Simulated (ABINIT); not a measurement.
# Phonon bands calculation, with input and output: Sn (part 1 of 2)

The run: phonon bands calculation of Sn (Im-3m, 1 atom in the cell). Method and program: Kohn-Sham DFT of a periodic cell, LDA, PseudoDojo NC SR LDA v0.4.1 standard, no spin polarisation (ABINIT 10.8.3).

The structure derives from a Materials Project entry.

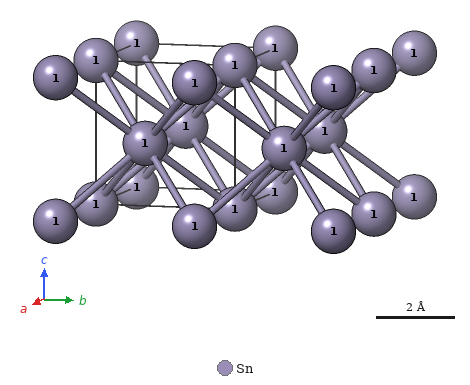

The structure as given in the input (ball-and-stick view of the cell 2 times as large as that of the calculation, set on its symmetry axes, repeated 2 × 2 × 1, seen slightly off an axis; atoms are numbered from 1 in the order of the input). An atom can appear more than once, as a periodic image. Near neighbours in the periodic cell (some may lie outside the picture): Sn has 8 Sn at 3.21 Å.

Input file
```
# Datasets
ndtset 4

# Pseudopotentials
pp_dirpath "./"
pseudos "Sn.upf"

# Structure
acell 3.2141127649 3.2141127649 3.2141127649 Angstrom
rprim
    -0.5773502692     0.5773502692     0.5773502692
     0.5773502692    -0.5773502692     0.5773502692
     0.5773502692     0.5773502692    -0.5773502692
ntypat 1
znucl 50
natom 1
typat 1
chkprim 0
chksymtnons 0
tolsym 1.0e-6
xred
            0.0            0.0            0.0

# Plane-wave basis
ecut 36.0
ecutsm 0.5

# k points
ngkpt 8 8 8
nshiftk 1
shiftk 0.0 0.0 0.0

# Exchange and correlation
ixc 7

# Bands and occupations
nband 15
occopt 3
tsmear 0.136 eV

# SCF cycle
nstep 80

# Output
prteig 0
prtebands 0
prtwf 0
prtden 0
prtpot 0

# Dataset 1: ground state
kptopt1 1
tolvrs1 1.0e-15
prtwf1 1
tolwfr1 1.0e-14
nbdbuf1 4
nline1 6

# Dataset 2: response at q = 0 to atomic displacements
rfphon2 1
rfatpol2 1 1
rfdir2 1 1 1
getwfk2 1
kptopt2 2
nqpt2 1
qpt2 0.0 0.0 0.0
tolvrs2 1.0e-10

# Dataset 3: atomic displacements at q = 0.5 0.0 0.0
rfphon3 1
rfatpol3 1 1
rfdir3 1 1 1
getwfk3 1
kptopt3 3
nqpt3 1
qpt3 1/2 0.0 0.0
tolvrs3 1.0e-10

# Dataset 4: atomic displacements at q = 0.5 0.5 0.5
rfphon4 1
rfatpol4 1 1
rfdir4 1 1 1
getwfk4 1
kptopt4 3
nqpt4 1
qpt4 1/2 1/2 1/2
tolvrs4 1.0e-10
```

File mrgddb.in
```
merged_DDB
Sn
4
runo_DS1_DDB
runo_DS2_DDB
runo_DS3_DDB
runo_DS4_DDB
```

File anaddb.abi
```
ddb_filepath "merged_DDB"
output_file "anaddb.abo"
outdata_prefix "ana"
asr 1
chneut 0
dipdip 0
dieflag 0
enunit 0
ifcflag 1
brav 1
ngqpt 2 2 2
nqshft 1
q1shft 0.0 0.0 0.0
nqpath 6
ndivsm 6
qpath
     0.0000000000     0.0000000000     0.0000000000
     0.5000000000    -0.5000000000     0.5000000000
     0.0000000000     0.0000000000     0.5000000000
     0.0000000000     0.0000000000     0.0000000000
     0.2500000000     0.2500000000     0.2500000000
     0.5000000000    -0.5000000000     0.5000000000
prtdos 2
ng2qpt 20 20 20
dosdeltae 2.0e-5
```

Launched with:
```bash
mpirun --bind-to none -np 4 abinit run.abi > log 2>&1
mrgddb < mrgddb.in > mrgddb.log 2>&1
anaddb anaddb.abi > anaddb.log 2>&1
```

Output
```
.Version 10.8.3 of ABINIT
 DATASET    1 : space group Im -3 m (#229); Bravais cI (body-center cubic)
================================================================================
 Values of the parameters that define the memory need for DATASET  1.
     intxc =       0    ionmov =       0      iscf =       7    lmnmax =       6
     lnmax =       6     mgfft =      36  mpssoang =       3    mqgrid =    3001
     natom =       1  nloc_mem =       1    nspden =       1   nspinor =       1
    nsppol =       1      nsym =      48    n1xccc =    2501    ntypat =       1
    occopt =       3   xclevel =       1
       mpw =        1796          nfft =       46656          nkpt =          29
================================================================================
================================================================================

 DATASET    2 : space group Im -3 m (#229); Bravais cI (body-center cubic)
================================================================================
 Values of the parameters that define the memory need for DATASET  2 (RF).
     intxc =       0      iscf =       7    lmnmax =       6     lnmax =       6
     mgfft =      36  mpssoang =       3    mqgrid =    3001     natom =       1
  nloc_mem =       1    nspden =       1   nspinor =       1    nsppol =       1
      nsym =      48    n1xccc =    2501    ntypat =       1    occopt =       3
   xclevel =       1
      nfft =       46656          nkpt =         260
================================================================================
================================================================================

 DATASET    3 : space group Im -3 m (#229); Bravais cI (body-center cubic)
================================================================================
 Values of the parameters that define the memory need for DATASET  3 (RF).
     intxc =       0      iscf =       7    lmnmax =       6     lnmax =       6
     mgfft =      36  mpssoang =       3    mqgrid =    3001     natom =       1
  nloc_mem =       1    nspden =       1   nspinor =       1    nsppol =       1
      nsym =      48    n1xccc =    2501    ntypat =       1    occopt =       3
   xclevel =       1
      nfft =       46656          nkpt =         512
================================================================================
================================================================================

 DATASET    4 : space group Im -3 m (#229); Bravais cI (body-center cubic)
================================================================================
 Values of the parameters that define the memory need for DATASET  4 (RF).
     intxc =       0      iscf =       7    lmnmax =       6     lnmax =       6
     mgfft =      36  mpssoang =       3    mqgrid =    3001     natom =       1
  nloc_mem =       1    nspden =       1   nspinor =       1    nsppol =       1
      nsym =      48    n1xccc =    2501    ntypat =       1    occopt =       3
   xclevel =       1
      nfft =       46656          nkpt =         512
================================================================================
================================================================================

--------------------------------------------------------------------------------
------------- Echo of variables that govern the present computation ------------
--------------------------------------------------------------------------------
 -outvars: echo values of preprocessed input variables --------
            acell      6.0737928634E+00  6.0737928634E+00  6.0737928634E+00 Bohr
              amu      1.18710000E+02
          chkprim           0
      chksymtnons           0
             ecut      3.60000000E+01 Hartree
           ecutsm      5.00000000E-01 Hartree
           getwfk1          0
           getwfk2          1
           getwfk3          1
           getwfk4          1
                       outvar_i_n : Printing only first  50 k-points.
              ixc           7
           jdtset        1    2    3    4
                       outvar_i_n : Printing only first  50 k-points.
           kptopt1          1
           kptopt2          2
           kptopt3          3
           kptopt4          3
         kptrlatt        8    0    0      0    8    0      0    0    8
          kptrlen      4.85903429E+01
            natom           1
            nband1         15
            nband2         15
            nband3         15
            nband4         15
           nbdbuf1          4
           nbdbuf2          2
           nbdbuf3          2
           nbdbuf4          2
           ndtset           4
            ngfft          36      36      36
             nkpt1         29
             nkpt2        260
             nkpt3        512
             nkpt4        512
            nline1          6
            nline2          4
            nline3          4
            nline4          4
             nqpt1          0
             nqpt2          1
             nqpt3          1
             nqpt4          1
            nstep          80
             nsym          48
           ntypat           1
                       prtocc : prtvol=0, do not print more k-points.
                       prtocc : prtvol=0, do not print more k-points.
                       prtocc : prtvol=0, do not print more k-points.
           occopt           3
        optdriver1          0
        optdriver2          1
        optdriver3          1
        optdriver4          1
           prtden           0
        prtebands           0
           prteig           0
            prtwf1          1
            prtwf2          0
            prtwf3          0
            prtwf4          0
              qpt1     0.00000000E+00  0.00000000E+00  0.00000000E+00
              qpt2     0.00000000E+00  0.00000000E+00  0.00000000E+00
              qpt3     5.00000000E-01  0.00000000E+00  0.00000000E+00
              qpt4     5.00000000E-01  5.00000000E-01  5.00000000E-01
           rfphon1          0
           rfphon2          1
           rfphon3          1
           rfphon4          1
            rprim     -5.7735026920E-01  5.7735026920E-01  5.7735026920E-01
                       5.7735026920E-01 -5.7735026920E-01  5.7735026920E-01
                       5.7735026920E-01  5.7735026920E-01 -5.7735026920E-01
          spgroup         229
           tolsym      1.00000000E-06
           tolvrs1     1.00000000E-15
           tolvrs2     1.00000000E-10
           tolvrs3     1.00000000E-10
           tolvrs4     1.00000000E-10
           tolwfr1     1.00000000E-14
           tolwfr2     0.00000000E+00
           tolwfr3     0.00000000E+00
           tolwfr4     0.00000000E+00
           tsmear      4.99790782E-03 Hartree
            typat      1
                       outvars : Printing only first  50 k-points.
            znucl       50.00000

================================================================================

 chkinp: Checking input parameters for consistency, jdtset=   1.

 chkinp: Checking input parameters for consistency, jdtset=   2.

 chkinp: Checking input parameters for consistency, jdtset=   3.

 chkinp: Checking input parameters for consistency, jdtset=   4.

================================================================================
== DATASET  1 ==================================================================

--- !DatasetInfo
iteration_state: {dtset: 1, }
dimensions: {natom: 1, nkpt: 29, mband: 15, nsppol: 1, nspinor: 1, nspden: 1, mpw: 1796, }
cutoff_energies: {ecut:  36.0, pawecutdg:  -1.0, }
electrons: {nelect:   1.40000000E+01, charge:   0.00000000E+00, occopt:   3.00000000E+00, tsmear:   4.99790782E-03, }
meta: {optdriver: 0, ionmov: 0, optcell: 0, iscf: 7, paral_kgb: 0, }
...

 Exchange-correlation functional for the present dataset will be:
  LDA: Perdew-Wang 92 LSD fit to Ceperley-Alder data - ixc=7
  J.P.Perdew and Y.Wang, PRB 45, 13244 (1992)

 Real(R)+Recip(G) space primitive vectors, cartesian coordinates (Bohr,Bohr^-1):
 R(1)= -3.5067059  3.5067059  3.5067059  G(1)=  0.0000000  0.1425840  0.1425840
 R(2)=  3.5067059 -3.5067059  3.5067059  G(2)=  0.1425840  0.0000000  0.1425840
 R(3)=  3.5067059  3.5067059 -3.5067059  G(3)=  0.1425840  0.1425840  0.0000000
 Unit cell volume ucvol=  1.7248766E+02 bohr^3
 Angles (23,13,12)=  1.09471221E+02  1.09471221E+02  1.09471221E+02 degrees

 getcut: wavevector=  0.0000  0.0000  0.0000  ngfft=  36  36  36
         ecut(hartree)=     36.000   => boxcut(ratio)=   2.19445

--- Pseudopotential description ------------------------------------------------
- pspini: atom type   1  psp file is ./Sn.upf
  50.00000  14.00000  180309                  znucl, zion, pspdat
12 -1012 2 -1 1608                            pspcod,pspxc,lmax,lloc,mmax
     nproj     2     2     2

   4.54730844E+02                                ecore*ucvol(ha*bohr**3)
--------------------------------------------------------------------------------

================================================================================

--- !BeginCycle
iteration_state: {dtset: 1, }
solver: {iscf: 7, nstep: 80, nline: 6, wfoptalg: 0, }
tolerances: {tolwfr: 1.00E-14, tolvrs: 1.00E-15, }
...

     iter   Etot(hartree)      deltaE(h)  residm     vres2
 ETOT  1  -78.564159959047    -7.856E+01 3.071E-02 4.436E+00
 ETOT  2  -78.577711453902    -1.355E-02 2.573E-06 3.368E-01
 ETOT  3  -78.577791336899    -7.988E-05 4.020E-06 5.777E-03
 ETOT  4  -78.577792010335    -6.734E-07 2.527E-08 6.858E-05
 ETOT  5  -78.577792016868    -6.533E-09 4.818E-10 3.227E-07
 ETOT  6  -78.577792016917    -4.925E-11 2.183E-12 1.496E-09
 ETOT  7  -78.577792016916     8.811E-13 1.152E-14 6.047E-12
 ETOT  8  -78.577792016916    -2.984E-13 9.510E-15 3.053E-13
 ETOT  9  -78.577792016918    -2.061E-12 9.443E-15 1.802E-14
 ETOT 10  -78.577792016917     1.833E-12 9.417E-15 6.066E-16

 At SCF step   10  max residual=  9.42E-15 < tolwfr=  1.00E-14 AND vres2   =  6.07E-16 < tolvrs=  1.00E-15 =>converged.

 Cartesian components of stress tensor (hartree/bohr^3)
  sigma(1 1)= -2.05562809E-06  sigma(3 2)=  0.00000000E+00
  sigma(2 2)= -2.05562809E-06  sigma(3 1)=  0.00000000E+00
  sigma(3 3)= -2.05562809E-06  sigma(2 1)=  0.00000000E+00

--- !ResultsGS
iteration_state: {dtset: 1, }
comment   : Summary of ground state results
lattice_vectors:
- [ -3.5067059,   3.5067059,   3.5067059, ]
- [  3.5067059,  -3.5067059,   3.5067059, ]
- [  3.5067059,   3.5067059,  -3.5067059, ]
lattice_lengths: [   6.07379,    6.07379,    6.07379, ]
lattice_angles: [109.471, 109.471, 109.471, ] # degrees, (23, 13, 12)
lattice_volume:   1.7248766E+02
convergence: {deltae:  1.833E-12, res2:  6.066E-16, residm:  9.417E-15, diffor: null, }
etotal    :  -7.85777920E+01
entropy   :   0.00000000E+00
fermie    :   2.42337100E-01
cartesian_stress_tensor: # hartree/bohr^3
- [ -2.05562809E-06,   0.00000000E+00,   0.00000000E+00, ]
- [  0.00000000E+00,  -2.05562809E-06,   0.00000000E+00, ]
- [  0.00000000E+00,   0.00000000E+00,  -2.05562809E-06, ]
pressure_GPa:   6.0479E-02
xred      :
- [  0.0000E+00,   0.0000E+00,   0.0000E+00, Sn]
cartesian_forces: # hartree/bohr
- [  0.00000000E+00,   0.00000000E+00,   0.00000000E+00, ]
force_length_stats: {min:   0.00000000E+00, max:   0.00000000E+00, mean:   0.00000000E+00, }
...

 Integrated electronic density in atomic spheres:
 ------------------------------------------------
 Atom  Sphere_radius  Integrated_density
    1        2.00000         10.58650328
================================================================================

 ----iterations are completed or convergence reached----

 Mean square residual over all n,k,spin=   27.522E-16; max=  94.171E-16
 reduced coordinates (array xred) for    1 atoms
       0.000000000000      0.000000000000      0.000000000000
 rms dE/dt=  1.8218E-30; max dE/dt=  0.0000E+00; dE/dt below (all hartree)
    1      -0.000000000000     -0.000000000000     -0.000000000000

 cartesian coordinates (angstrom) at end:
    1      0.00000000000000     0.00000000000000     0.00000000000000

 cartesian forces (hartree/bohr) at end:
    1      0.00000000000000     0.00000000000000     0.00000000000000
 frms,max,avg= 0.0000000E+00 0.0000000E+00   0.000E+00  0.000E+00  0.000E+00 h/b

 cartesian forces (eV/Angstrom) at end:
    1      0.00000000000000     0.00000000000000     0.00000000000000
 frms,max,avg= 0.0000000E+00 0.0000000E+00   0.000E+00  0.000E+00  0.000E+00 e/A
 length scales=  6.073792863445  6.073792863445  6.073792863445 bohr
              =  3.214112764900  3.214112764900  3.214112764900 angstroms
 Fermi (or HOMO) energy (hartree) =   0.24234   Average Vxc (hartree)=  -0.41092
 Eigenvalues (hartree) for nkpt=  29  k points:
 kpt#   1, nband= 15, wtk=  0.00195, kpt=  0.0000  0.0000  0.0000 (reduced coord)
  -0.54554   -0.54554   -0.54554   -0.53932   -0.53932   -0.18124    0.55283    0.55283
   0.55283    0.71259    0.71259    0.71259    0.73096    0.73096    0.73096
      occupation numbers for kpt#   1
   2.00000    2.00000    2.00000    2.00000    2.00000    2.00000    0.00000    0.00000
   0.00000    0.00000    0.00000    0.00000    0.00000    0.00000    0.00000
 prteigrs : prtvol=0 or 1, do not print more k-points.

--- !EnergyTerms
iteration_state     : {dtset: 1, }
comment             : Components of total free energy in Hartree
kinetic             :  4.67977382718907E+01
hartree             :  1.60841698536787E+01
xc                  : -2.17125413933890E+01
Ewald energy        : -5.08518369758485E+01
psp_core            :  2.63630936944857E+00
local_psp           : -4.93206612715797E+01
non_local_psp       : -2.22091955398065E+01
internal            : -7.85760176856058E+01
'-kT*entropy'       : -1.77433131069954E-03
total_energy        : -7.85777920169165E+01
total_energy_eV     : -2.13821064892868E+03
band_energy         : -5.13389466473952E+00
...
```

Run time: the ABINIT run behind this took 3.2 min (wall time) on 4 MPI ranks of Arm Neoverse V2. The host was shared with other jobs, which can slow a run.
